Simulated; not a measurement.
## A series of single points on ScPd

System: ScPd (2 atoms in the cell).
Method: DFT PBEsol, scalar-relativistic, plane waves, PAW, no spin polarisation.

The 7 runs differ only in the geometry, by a shift of atoms along one path in a fixed cell. The shift s is measured from run 4: Pd2 moves along the Cartesian direction (−0.58, −0.58, −0.58). The structure derives from an entry of the Crystallography Open Database.

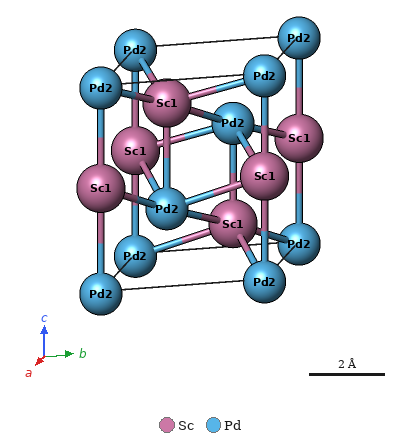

Figure 1. The structure of run 4 (ball-and-stick view of the cell 3 times as large as that of the calculation, set on its symmetry axes, seen slightly off an axis; atoms are numbered from 1 in the order of the input). An atom can appear more than once, as a periodic image.

**Input of run 4**
```yaml
crystal:
  lattice:
    - [3.283, 0.0, 0.0]
    - [0.0, 3.283, 0.0]
    - [0.0, 0.0, 3.283]
  atoms:
    - { symbol: Sc, position: [0.5, 0.5, 0.5] }
    - { symbol: Pd, position: [-0.0131895432, -0.0131895432, -0.0131895432] }
basis:
  ecutwfc: 420
kpoints:
  mp_grid: { grid: [14, 14, 14] }
hamiltonian:
  xc: pbesol
scf:
  occupations: { method: gaussian, width: 0.15 }
output:
  forces: true
  stress: true
  eigenvalues: true
```

Command:
```bash
dft run input.yaml --threads 1 --pin off --max-ram 2560MiB --backend cpu --events-out ev --progress --plain --runs-dir out
```

Run 3 differs from it as follows:
```diff
-    - { symbol: Pd, position: [-0.0131895432, -0.0131895432, -0.0131895432] }
+    - { symbol: Pd, position: [-0.0065947716, -0.0065947716, -0.0065947716] }
```

**Results, with one run withheld**

| run | shift s of Pd2 (Å) | free energy per atom, from the lowest run given (meV) | pressure (GPa) | force along the path (eV/Å) |
| --- | --- | --- | --- | --- |
| 1 | −0.3750 | 69.23 | 1.02 | 1.070 |
| 2 | −0.2250 | 12.94 | −1.13 | 0.468 |
| 3 | −0.0375 | ? | ? | ? |
| 4 | 0.0000 | 0.00 | −1.65 | −0.227 |
| 5 | 0.0375 | 5.34 | −1.43 | −0.344 |
| 6 | 0.1125 | 22.92 | −0.73 | −0.599 |
| 7 | 0.1875 | 50.82 | 0.34 | −0.898 |

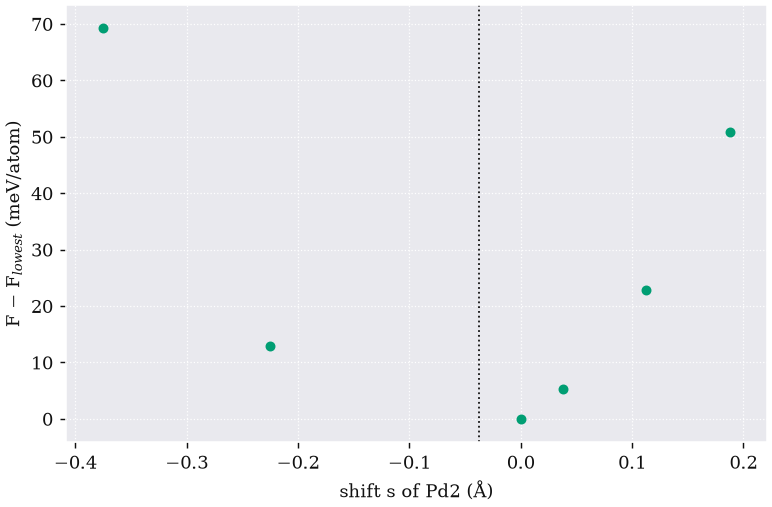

Figure 2. Free energy per atom of the runs given; the dotted line marks run 3.

Estimate the energy of run 3 from the others.

A cubic polynomial in the coordinate, fitted to the 6 runs given, misses them by at most 0.60 meV per atom. With x = s + 0.0438, it reads F = −4.2942 + 52.599 x + 810.6 x² − 54.344 x³ (meV per atom). At run 3 it gives −3.93 meV per atom, and the run itself gives −3.17. The slope of the fit gives a force −dF/ds of −0.126 eV/Å along the path (summed over the atoms that move), and the printed forces give −0.113 eV/Å. The fit has its minimum at s = −0.0761 Å. The fit misses that run by 0.76 meV per atom.

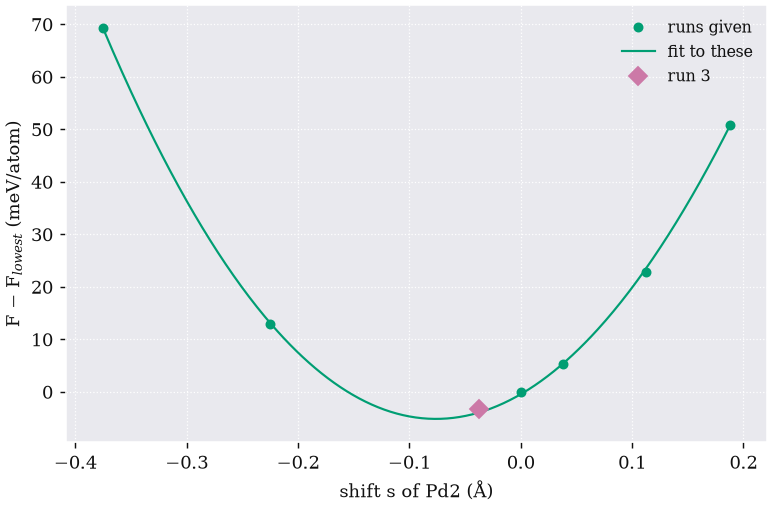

Figure 3. The fit and the withheld run.

**Output, shortened to warnings, some set-up lines, iterations and results (run 3)**
```
Basis set: ecut = 420 eV, 739 PW (Γ), exchange–correlation on 48×48×48 points (8 copies of the dense FFT grid, shifted against one another)
Symmetry: 6 space group operations
k-points: 288 of 2744 (time reversal used)
Initial density: superposition of atomic densities (neutral atoms: chi_scale 0, normalization atom), corrected by the library's trained network
[...]
SCF iter   1: F=—  HF=-9019.826797 eV  |F-HF|=—  |Δ(HF+E_count)|=         —  Δρ=9.69e-3  dr2=3.57e-2  ethr=1.77e-3  ⟨swp⟩=4.7  Hψ=22357  notcnv=0
SCF iter   2: F=—  HF=-9019.820865 eV  |F-HF|=—  |Δ(HF+E_count)|=   5.93e-3  Δρ=4.16e-3  dr2=6.95e-3  ethr=1.23e-4  ⟨swp⟩=1.0  Hψ=7809  notcnv=0
SCF iter   3: F=—  HF=-9019.819397 eV  |F-HF|=—  |Δ(HF+E_count)|=   1.47e-3  Δρ=5.33e-4  dr2=1.06e-4  ethr=2.40e-5  ⟨swp⟩=2.0  Hψ=7020  notcnv=0
SCF iter   4: F=—  HF=-9019.819389 eV  |F-HF|=—  |Δ(HF+E_count)|=   7.51e-6  Δρ=5.77e-5  dr2=6.41e-7  ethr=3.67e-7  ⟨swp⟩=2.0  Hψ=6827  notcnv=0
SCF iter   5: F=—  HF=-9019.819387 eV  |F-HF|=—  |Δ(HF+E_count)|=   2.20e-6  Δρ=1.27e-5  dr2=4.23e-8  ethr=2.21e-9  ⟨swp⟩=2.7  Hψ=9285  notcnv=0
SCF iter   6: F=-9019.819387 eV  HF=-9019.819387 eV  |F-HF|=2.94e-9  |Δ(HF+E_count)|=   4.83e-9  Δρ=2.93e-6  dr2=3.61e-9  ethr=1.46e-10  ⟨swp⟩=2.7  Hψ=19791  notcnv=0
SCF 1 converged in 6 iterations: F = -9019.819387 eV  dr2 = 3.61e-9
SCF converged after 6 iterations
Free energy (F): -9019.819387 eV
Harris-Foulkes:  -9019.819387 eV  (|F-HF|=2.94e-9)
Internal energy: -9019.808032 eV  (E = F + TS)
E sigma→0 (E₀):  -9019.813710 eV
Entropy (-TS):   -0.011355 eV (-5.678 meV/atom)
Fermi energy:    15.374542 eV
--- Per-component energies (eV) ---
  E_band       = -339.352370
  E_kinetic    = 776.292462
  E_local      = -2856.527730  (includes V_loc(G=0)·N_el)
  E_nonlocal   = 300.110997
  E_hartree    = 1113.758030
  E_xc         = -272.568785
  E_vxc        = -341.746942  (∫ρ·V_xc dr)
  E_paw        = -4616.144399  (= ΣΔE_a)
  E_vpaw       = -444.998693  (= ΣTr[D̂ρ^β])
  E_aug_tail   = 0.000233  (compensation charges beyond the density's cutoff)
  E_ewald      = -3465.160388
  E_core_change = 0.431549  (= ΣΔE_core)
  E_smearing   = -0.011355  (= −TS)
  E_closure    = -0.000000  (closes the sum)
  Σ components = -9019.819387   (vs F -9019.819387, Δ=0.00e0)
--- Forces (eV/Å), atoms counted from 1 ---
  atom   1  Sc    -0.06490941    -0.06490941    -0.06490941
  atom   2  Pd     0.06500522     0.06500522     0.06500522
  max |Σ_I F_I| component: 9.58e-5 eV/Å
--- Stress (GPa, compression-positive) ---
       -1.784472       0.017571       0.017571
        0.017571      -1.784472       0.017571
        0.017571       0.017571      -1.784472
  P = ⅓ Tr σ = -1.7845 GPa (-17.845 kbar)
```

Run times: 7 timed runs behind this (PBEsol single point; inputs of 2 atoms) needed 14 to 15 s of wall time each (median 14 s), on one thread of Arm Neoverse V1. The hosts were shared, and the program was a development build.
